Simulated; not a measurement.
# How volume shifts the phonons of In₂Pt

Damiaoite (In₂Pt, space group Fm3̄m, No. 225), with a = 6.371 Å. Phonons computed with PBEsol in the unnamed code at this volume V and at 0.97 and 1.03 V.

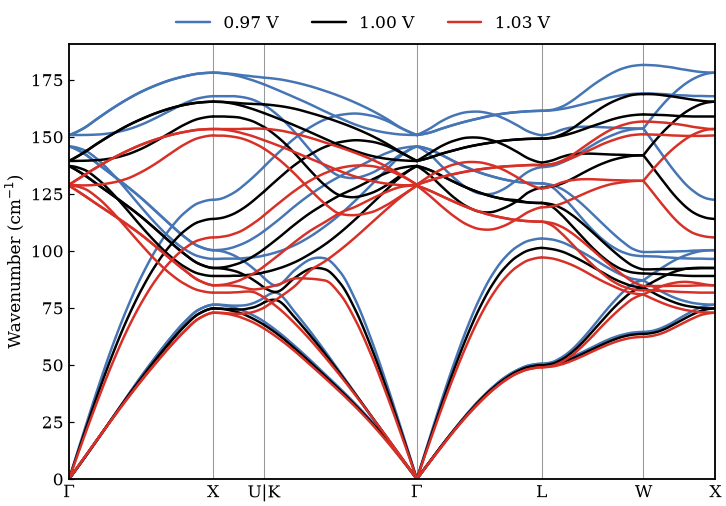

From 97 to 103 % of the volume the highest frequency goes from 182 cm⁻¹ to 157 cm⁻¹. Every branch softens as the crystal expands.

Wall times in the study that this comes from, which may hold more runs than are used here (unnamed code, PBEsol, In2Pt, 3 atoms, cutoff 420 eV), all on 4 threads of Arm Neoverse V1, shared host:

| run | k-mesh | q-mesh | runs | wall time |
| --- | --- | --- | --- | --- |
| SCF | 6×6×6 | – | 1 | 0.66 s |
| cell relaxation | 12×12×12 | – | 2 | 6.9 to 7.5 s each |
| DFPT phonons | 12×12×12 | – | 1 | 22 s |
| DFPT phonons | 12×12×12 | 4×4×4 | 3 | 12 to 13 min each |
| SCF | 12×12×12 | – | 2 | 1.9 to 2 s each |
